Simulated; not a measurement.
# MgO2: single-point calculation

MgO2 (P-1, 6 atoms in the cell), computed with DFT PBEsol, scalar-relativistic, plane waves, PAW, PAW set soft_1, no spin polarisation.

The structure derives from a Materials Project entry. Figures and captions count atoms from 1; the log counts them from 0 in places.

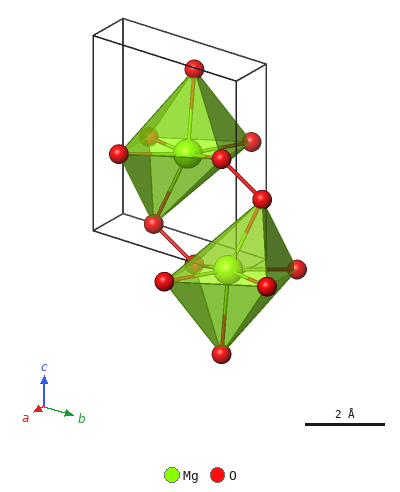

*The input geometry (polyhedral view of the cell of the calculation, seen slightly off an axis; polyhedra are completed across the faces of the cell). An atom can appear more than once, as a periodic image.*

Input:
```yaml
crystal:
  lattice:
    - [-1.5839843869, 2.7435414365, 0.0]
    - [1.5839843869, 0.9145138122, 3.4568788297]
    - [3.1679687738, 1.8290276243, -3.4568788297]
  atoms:
    - { symbol: Mg, position: [-0.0232325522, -0.0608380103, 0.0168110285] }
    - { symbol: Mg, position: [0.5232325522, 0.5608380103, 0.4831889715] }
    - { symbol: O, position: [0.022189805, 0.9018168222, 0.5793584355] }
    - { symbol: O, position: [0.477810195, 0.3149193282, 0.0622734893] }
    - { symbol: O, position: [0.022189805, 0.1850806718, 0.4377265107] }
    - { symbol: O, position: [0.477810195, 0.5981831778, 0.9206415645] }
basis:
  ecutwfc: 520.0
kpoints:
  mp_grid: { grid: [8, 8, 6] }
hamiltonian:
  xc: pbesol
  pseudopotentials: { kind: paw, paw: { folder: soft_1 } }
scf:
  occupations: { method: gaussian, width: 0.05 }
output:
  forces: true
  stress: true
  eigenvalues: true
  write_density: true
  write_potential: true
  elf: true
  volumetric_format: npy
```

Launched with:
```bash
dft run input.yaml --threads 2 --pin off --max-ram 4096MiB --backend cpu --events-out ev --progress --plain --runs-dir out
```

The program's output:
```
Warning: [file] the record states the generating functional pbe (its physics header spells it `PBE`), which answers neither for hamiltonian.xc's functional nor for the pbesol family's — results may be inconsistent (PPs are generated against a specific XC)
Warning: [file] the record states the generating functional pbe (its physics header spells it `PBE`), which answers neither for hamiltonian.xc's functional nor for the pbesol family's — results may be inconsistent (PPs are generated against a specific XC)
Engine: dft, aarch64-unknown-linux-gnu
Pseudopotentials: kind: paw
Pseudopotential: Mg, paw, valence charge 10, recommended cutoff 420 eV (normal), [file]
Pseudopotential: O, paw, valence charge 6, recommended cutoff 420 eV (normal), [file]
Functional definition: PBEsol
  exchange = pbesol_x
  correlation = pbesol_c
Crystal: 6 atoms, lattice volume = 60.091 Å³
Basis set: ecut = 520 eV, 1625 PW (Γ), exchange–correlation on 48×60×80 points (8 copies of the dense FFT grid, shifted against one another)
Bands: 28, of which v1, the nominal top of the filled ones, is band 22 counted from 1 (21 counted from 0)
Symmetry: 2 space group operations
Space group: P-1 (ITA 2), of the structure as read, at distance tolerance 3.9e-5 Å
k-points: 196 of 384
Non-local potential: Mg, projectors of the file, l = 0: 3, l = 1: 2, l = 2: 1
Non-local potential: O, projectors of the file, l = 0: 2, l = 1: 2, l = 2: 1
PAW form: soft (Blöchl's): semilocal exchange-correlation on the pseudo side does not see the compensation charge
PAW frozen core: Mg, regenerated for the run's functional, and the local potential with it (the file was generated under x = pbe(κ = 0.804, μ = 0.2195149727645171), c = pbe(β = 0.06672455060314922))
PAW frozen core: O, regenerated for the run's functional, and the local potential with it (the file was generated under x = pbe(κ = 0.804, μ = 0.2195149727645171), c = pbe(β = 0.06672455060314922))
PAW one-centre angular grid: Mg, 110 points (default); XC on 64 Gauss nodes
PAW one-centre angular grid: O, 110 points (default); XC on 64 Gauss nodes
Initial density: superposition of atomic densities (chi_scale 0.1, normalization cell, long waves kept (reshape's long-wave potential 0.04 eV rms))
Initial wavefunctions: pseudopotential atomic-orbital guess
Functional: x = pbesol(κ = 0.804, μ = 0.12345679012345678), c = pbesol(β = 0.046)
SCF iter   1: F=—  HF=-6069.521599 eV  |F-HF|=—  |Δ(HF+E_count)|=         —  Δρ=1.37e-1  dr2=6.99e0  ethr=3.10e-3  ⟨swp⟩=6.1  Hψ=26383  notcnv=0
preconditioner: auto → none  [insulator: Δε(μ)=2.694 eV  Ē_g=14.860 eV  σ=0.050 eV  W_gap=1.00  n_scr=14 (ndim 8)  ℏωp=25.3 eV  f_vac=0.000  D(μ)=0.00/eV (n_scr^D=0)  ε∞_Penn≈3.9]
SCF iter   2: F=—  HF=-6066.986427 eV  |F-HF|=—  |Δ(HF+E_count)|=    2.54e0  Δρ=5.36e-2  dr2=6.63e-1  ethr=3.10e-3  ⟨swp⟩=3.1  Hψ=12691  notcnv=0  defer=334
SCF iter   3: F=—  HF=-6066.858287 eV  |F-HF|=—  |Δ(HF+E_count)|=   1.28e-1  Δρ=1.27e-2  dr2=3.35e-2  ethr=1.51e-3  ⟨swp⟩=3.1  Hψ=9583  notcnv=0  defer=333
SCF iter   4: F=—  HF=-6066.864044 eV  |F-HF|=—  |Δ(HF+E_count)|=   5.76e-3  Δρ=1.22e-3  dr2=6.91e-4  ethr=7.61e-5  ⟨swp⟩=2.0  Hψ=11987  notcnv=0  defer=333
SCF iter   5: F=—  HF=-6066.864362 eV  |F-HF|=—  |Δ(HF+E_count)|=   3.18e-4  Δρ=3.21e-4  dr2=3.89e-5  ethr=1.57e-6  ⟨swp⟩=2.0  Hψ=7153  notcnv=0  defer=333
SCF iter   6: F=—  HF=-6066.864423 eV  |F-HF|=—  |Δ(HF+E_count)|=   6.14e-5  Δρ=8.41e-5  dr2=5.33e-6  ethr=8.85e-8  ⟨swp⟩=2.0  Hψ=7934  notcnv=0  defer=333
SCF iter   7: F=-6066.864422 eV  HF=-6066.864422 eV  |F-HF|=2.92e-8  |Δ(HF+E_count)|=   1.05e-6  Δρ=1.22e-5  dr2=5.04e-8  ethr=2.27e-10  ⟨swp⟩=13.6  Hψ=44025  notcnv=0
SCF 1 converged in 7 iterations: F = -6066.864422 eV  dr2 = 5.04e-8
  greatest PAW one-centre occupation: 1.000 electrons in one spin orbital (limit 2), on the Mg atom at site 1 (counted from 0), in its partial waves of l = 0
SCF converged after 7 iterations
Free energy (F): -6066.864422 eV
Harris-Foulkes:  -6066.864422 eV  (|F-HF|=2.92e-8)
Internal energy: -6066.864422 eV  (E = F + TS)
E sigma→0 (E₀):  -6066.864422 eV
Fermi energy:    8.090224 eV
--- Per-component energies (eV) ---
  E_band       = -693.473931
  E_kinetic    = 814.469291
  E_local      = -4379.342121  (includes V_loc(G=0)·N_el)
  E_nonlocal   = 602.176604
  E_hartree    = 1477.355171
  E_xc         = -336.101078
  E_vxc        = -431.976211  (∫ρ·V_xc dr)
  E_paw        = -1204.731297  (= ΣΔE_a)
  E_vpaw       = -253.513260  (= ΣTr[D̂ρ^β])
  E_aug_tail   = 0.000732  (compensation charges beyond the density's cutoff)
  E_ewald      = -3040.950599
  E_core_change = 0.258876  (= ΣΔE_core)
  E_smearing   = -0.000000  (= −TS)
  E_closure    = 0.000000  (closes the sum)
  Σ components = -6066.864422   (vs F -6066.864422, Δ=0.00e0)
--- Forces (eV/Å), atoms counted from 1 ---
  atom   1  Mg     0.10054720     0.33081560     1.09703863
  atom   2  Mg    -0.10054720    -0.33081560    -1.09703863
  atom   3  O     -0.22875102    -0.30750124    -0.45941058
  atom   4  O      0.23794256     0.31999904     0.09841203
  atom   5  O     -0.23794256    -0.31999904    -0.09841203
  atom   6  O      0.22875102     0.30750124     0.45941058
  max |Σ_I F_I| component: 0.00e0 eV/Å
--- Stress (GPa, compression-positive) ---
       -2.010357      -1.293924      -1.653663
       -1.293928       0.167718      -0.709915
       -1.653668      -0.709918       0.882427
  P = ⅓ Tr σ = -0.3201 GPa (-3.201 kbar)
--- Band table (eV; the first three rows and the last of 196) ---
  k-point 0: bands = ["-66.4441", "-66.4414", "-33.4301", "-33.4196", "-33.3912", "-33.3802", "-33.3729", "-33.3664", "-14.8421", "-14.1631", "-8.3463", "-7.6326", "-1.1415", "0.5517", "1.0866", "2.2707", "3.2758", "3.3396", "4.7157", "5.9979", "6.0849", "6.7062", "10.5426", "11.0010", "11.8911", "14.4930", "17.2564", "19.0423"]
  k-point 1: bands = ["-66.4440", "-66.4416", "-33.4292", "-33.4202", "-33.3898", "-33.3797", "-33.3736", "-33.3680", "-14.7972", "-14.2085", "-8.3213", "-7.6799", "-1.0347", "0.3600", "1.3073", "2.3259", "3.1645", "3.1986", "4.7480", "5.9413", "6.0970", "6.6955", "10.6167", "11.0905", "12.0664", "14.5353", "17.0804", "18.7431"]
  k-point 2: bands = ["-66.4435", "-66.4421", "-33.4270", "-33.4218", "-33.3862", "-33.3784", "-33.3759", "-33.3716", "-14.6741", "-14.3324", "-8.2556", "-7.7895", "-0.7527", "0.0268", "1.7128", "2.4736", "2.7484", "2.9936", "4.8519", "5.7564", "6.1617", "6.6706", "10.7862", "11.1850", "12.6047", "14.4219", "16.9815", "18.1680"]
  k-point 195: bands = ["-66.4417", "-66.4411", "-33.4239", "-33.4228", "-33.4026", "-33.4024", "-33.3800", "-33.3737", "-14.1623", "-14.1564", "-8.5352", "-8.2921", "0.3574", "0.5100", "1.4807", "1.6181", "2.0839", "2.0973", "4.6744", "4.8949", "6.1673", "6.3716", "10.5581", "10.8079", "14.6776", "15.2687", "17.3201", "18.0984"]
```

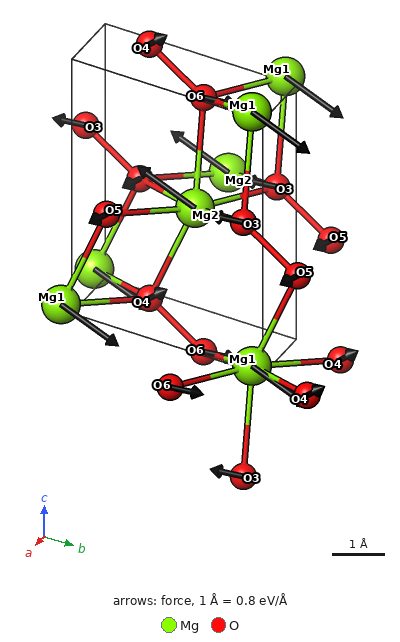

*Forces on the atoms as black arrows (ball-and-stick view of the cell of the calculation, seen slightly off an axis; bonded neighbours outside the cell are drawn too; atoms are numbered from 1 in the order of the input).*

The largest act on Mg1, Mg2 (1.15 eV/Å); O3, O6 (0.60 eV/Å); O4, O5 (0.41 eV/Å). The geometry is not a stationary point of this energy.

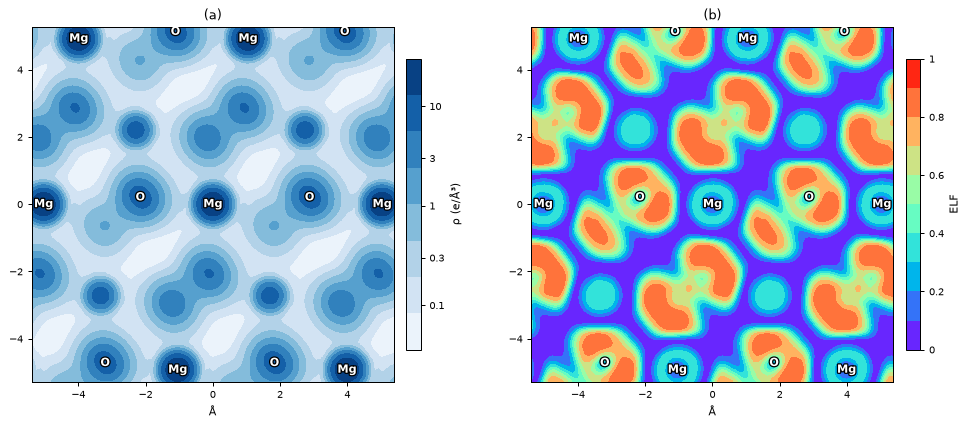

*(a) valence charge density (pseudo); (b) ELF on the (110) plane of the conventional cell.*

The section cuts through Mg and O sites. Mg–O (2.17 Å): the density is about 0.27 e/Å³ at the midpoint; the ELF is about 0.35 at the midpoint, which marks a closed-shell, largely ionic contact. Away from the nuclei the density in this plane falls to 0.04 e/Å³ at its lowest. Core electrons are frozen (PAW), so the fields are smoothed inside the atomic spheres.

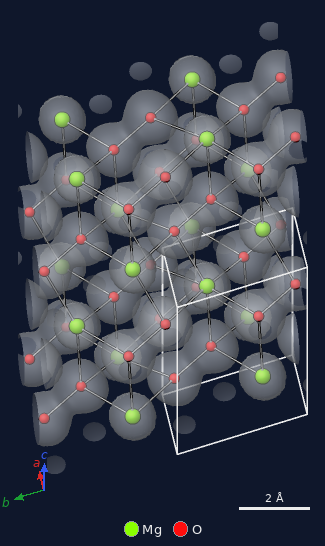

*Isosurface of the valence pseudo-density at 0.8 e/Å³ (grey), seen at an oblique angle. Sticks mark near contacts. The outline is the cell set on symmetry axes.*

At this value the density breaks into separate islands; it holds about 80 % of the electrons treated as valence (semicore included). It is pinched off along the Mg–O (2.04 Å), Mg–O (2.08 Å) and Mg–O (2.13 Å) contacts. On the grid the lowest density along these lines, outside the cores, is 1.8 e/Å³ (O–O, 1.47 Å), 0.33 e/Å³ (Mg–O, 2.04 Å), 0.31 e/Å³ (Mg–O, 2.08 Å) and 0.26 e/Å³ (Mg–O, 2.13 Å).

Summary:

```tsv
quantity	value
outcome	converged
space group (tolerance 0.01 Å)	P-1 (2)
electrons treated	44
free energy	−6066.8644 eV
Fermi energy	8.090 eV
gap on the k-point mesh	2.37 eV
pressure	−0.32 GPa
largest force (length of the vector)	1.150 eV/Å
hardware	2 threads of Arm Neoverse N1, 98 GiB of memory available, shared host
wall time	28 s (CPU time 56 s)
peak memory	0.55 GiB
```

Notes:

Warnings of the run: the PAW datasets were made with another functional.
